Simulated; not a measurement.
# The band structure of InSe by LDA, PBEsol and r²SCAN

A single layer of InSe with a hexagonal cell, 5.3 Å from its lowest to its highest nuclei; a = 3.996 Å in the plane. The same cell and path were run with LDA, PBEsol and r²SCAN. Each set has its zero at its own valence-band top.

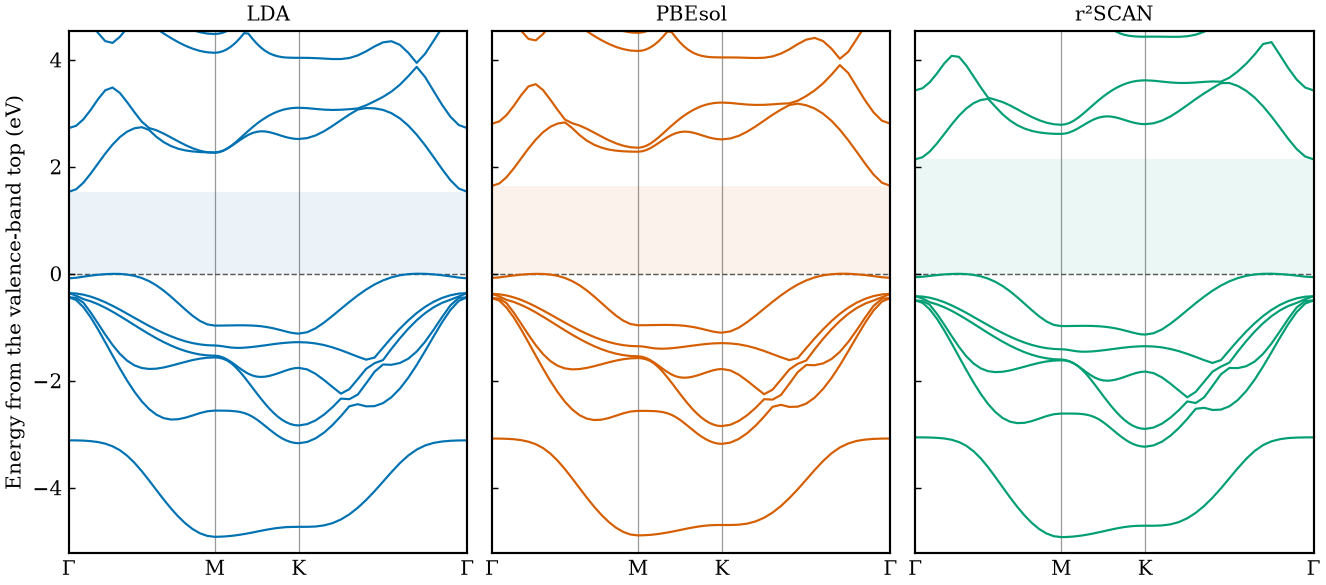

```
functional  gap on the path (eV)  smallest vertical gap (eV)                                     valence top  conduction bottom
       LDA                  1.53                        1.62  between Γ and K (about 30 % of the way from Γ)                  Γ
    PBEsol                  1.64                        1.72  between Γ and K (about 30 % of the way from Γ)                  Γ
    r²SCAN                  2.14                        2.20  between Γ and K (about 25 % of the way from Γ)                  Γ
```

r²SCAN gives the widest gap on this path, 2.14 eV, and LDA the narrowest, 1.53 eV: 0.61 eV apart. The place of a band edge changes with the functional, as the table shows. Spin–orbit coupling is left out.

Unless a measurement is named, the values are calculated.

Wall times of the underlying runs (SCF, optical response and bands, InSe, 4 atoms, k-mesh 8×8×1, dense mesh 18×18×1), all on 4 threads of Intel Xeon at 2.70GHz, shared host:

| level | cutoff | wall time |
| --- | --- | --- |
| PBEsol | 420 eV | 2.1 min |
| LDA | 420 eV | 90 s |
| r2SCAN | 500 eV | 3.2 min |
